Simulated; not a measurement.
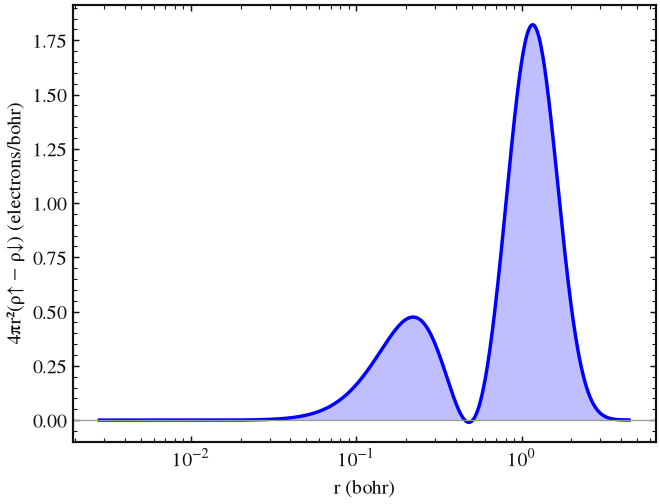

The argon ion Ar⁴⁺; electrons: [Ne] 3s2 3p2 (high spin). Theory: non-relativistic Kohn-Sham, PBE, spin-polarised, spherical densities, point nucleus (computed with the in-house radial solver).

The plot shows the radial spin density.

Question: Read the plot.

Answer: The curve integrates to 2 unpaired electrons, held by 3p (+2). Its largest value, 1.82 electrons/bohr, lies near r = 1.2 bohr. Regions of the opposite sign are negligible. At the nucleus the spin density is −0.321 bohr⁻³.

Time and hardware: the run behind this took 0.13 s of wall time on one thread of Arm Neoverse N1. The host was shared, so the time is rough.
